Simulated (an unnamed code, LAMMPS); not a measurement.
## Liquid (Cs,Na,K)Cl at 1200 K (62 atoms): a reference run and its variants

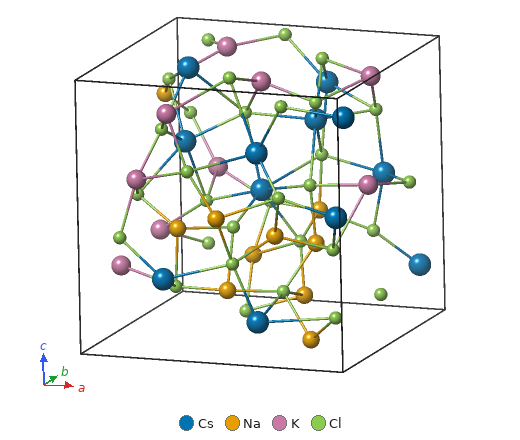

The cell (caesium blue, sodium orange, potassium pink, chlorine green). Bonds to atoms that aren't drawn are left out.

Density of this cell: 2.12 g/cm³. The cell holds 62 atoms: 12 Cs, 10 Na, 9 K and 31 Cl. Cell: a = 13.699 Å, b = 13.699 Å, c = 13.699 Å, α = 90.0°, β = 90.0°, γ = 90.0°. 62 atoms (12 Cs, 10 Na, 9 K, 31 Cl) placed at random at 2.12 g/cm³, melted at 1800 K for 10 ps at fixed volume with the Lennard-Jones and Coulomb ion parameters for SPC/E (Joung and Cheatham, J. Phys. Chem. B 112, 9020 (2008)), full charges. Snapshot at the end of a hold of 20 ps at 1200 K and fixed volume.

Geometry: as built.

Reference run: Kohn-Sham DFT, PBE, PAW (set soft_2), plane waves (unnamed code), cutoff 420 eV, Γ point, gaussian smearing of 0.05 eV.

```
r.m.s. force component                           : 0.4238 eV/Å
pressure                                         : 0.4394 GPa
gap (highest filled to lowest empty level) : 3.206 eV
SCF cycles                                       : 7
time                                             : 23 s on 4 threads of Arm Neoverse V2, shared host
```

Q: Estimate how much each variant changes the results, and its time and memory.
- support functions low
- cutoff 350 eV
- support functions medium
- charge +1 (smearing 0.025 eV, spin polarised)
- functional RPBE
- k-mesh 2×2×2
- cutoff 600 eV
- functional r2SCAN (500 eV)

Differences are against the plane-wave reference (Kohn-Sham DFT, PBE, PAW (set soft_2), plane waves), whose r.m.s. force component is 0.424 eV/Å. Energies are set beside the reference only for runs with its functional, potentials and electron count. The program adds a Pulay correction for the finite basis to its stress, so pressure follows the cutoff otherwise than in a code without one. Times are for 4 threads of Arm Neoverse V2, shared host. The reference's time includes grids, which some other runs skip.

| run | Δ force, r.m.s. (meV/Å) | share of r.m.s. force (%) | Δ energy (meV/atom) | Δ pressure (GPa) | Δ gap (eV) | cycles | time | host memory (GiB) |
| --- | --- | --- | --- | --- | --- | --- | --- | --- |
| reference | - | - | - | - | - | 7 | 23 s | 2.6 |
| support functions low | 0.486 | 0.115 | -0.259 | 0.0041 | -0.0015 | 11 | 99 s | 3.1 |
| cutoff 350 eV | 0.116 | 0.0274 | 1.07 | 0 | 0 | 7 | 17 s | 2.1 |
| support functions medium | 0.481 | 0.114 | -0.259 | 0.0043 | -9.0e-4 | 13 | 1.8 min | 3.1 |
| charge +1 (smearing 0.025 eV, spin polarised) | 43.8 | 10.3 | - | - | - | 41 | 1.7 min | 4.3 |
| functional RPBE | 42.9 | 10.1 | - | 0.918 | 0.0878 | 7 | 21 s | 2.6 |
| k-mesh 2×2×2 | 0.512 | 0.121 | -0.320 | -0.0034 | 0.0013 | 7 | 3.6 min | 6.4 |
| cutoff 600 eV | 0.061 | 0.0145 | -0.201 | 0 | 1.0e-4 | 7 | 39 s | 4.3 |
| functional r2SCAN (500 eV) | 35.6 | 8.40 | - | -0.329 | 0.610 | 8 | 60 s | 5.8 |

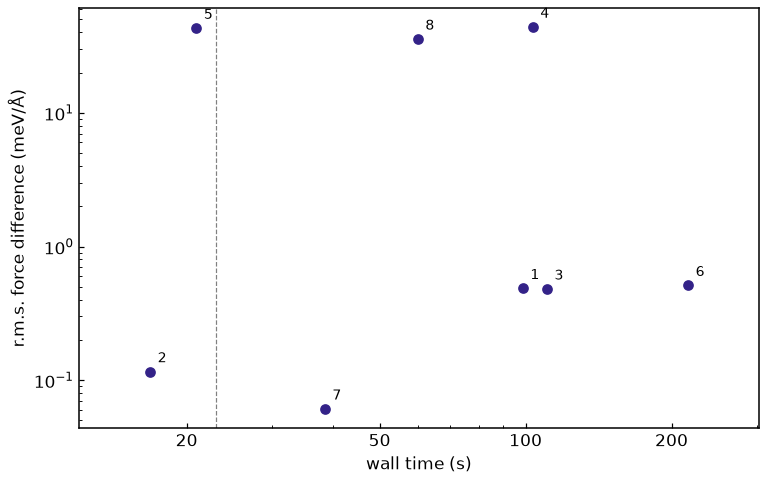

Force difference from the reference against wall time; the dashed line marks the reference's time. Points: 1 support functions low; 2 cutoff 350 eV; 3 support functions medium; 4 charge +1 (smearing 0.025 eV, spin polarised); 5 functional RPBE; 6 k-mesh 2×2×2; 7 cutoff 600 eV; 8 functional r2SCAN (500 eV).

Among the changes of functional, dispersion, potentials or spin set against this reference, functional RPBE moves the forces most, by 43 meV/Å r.m.s. (10 %). Among numerical settings the force difference runs from 0.061 meV/Å (cutoff 600 eV) to 0.51 meV/Å (k-mesh 2×2×2). At 62 atoms the fastest of the runs at a preset level, support functions low, takes roughly 4.3 times the time of plane waves (whose run also made extra analyses, so the like-for-like ratio is larger), in 11 SCF cycles against 7. Differences between support functions and plane waves include what basis error the plane-wave run still has. 

[Logs are printed without paths, hosts, clocks, repeated set-up lines and the standing remarks that a program may print on its own settings, such as how far it seeks lower states.]

[Hosts, paths, dates, database ids (printed as entryN), source tags and the programs' standing remarks are cut or masked in the printed files.]
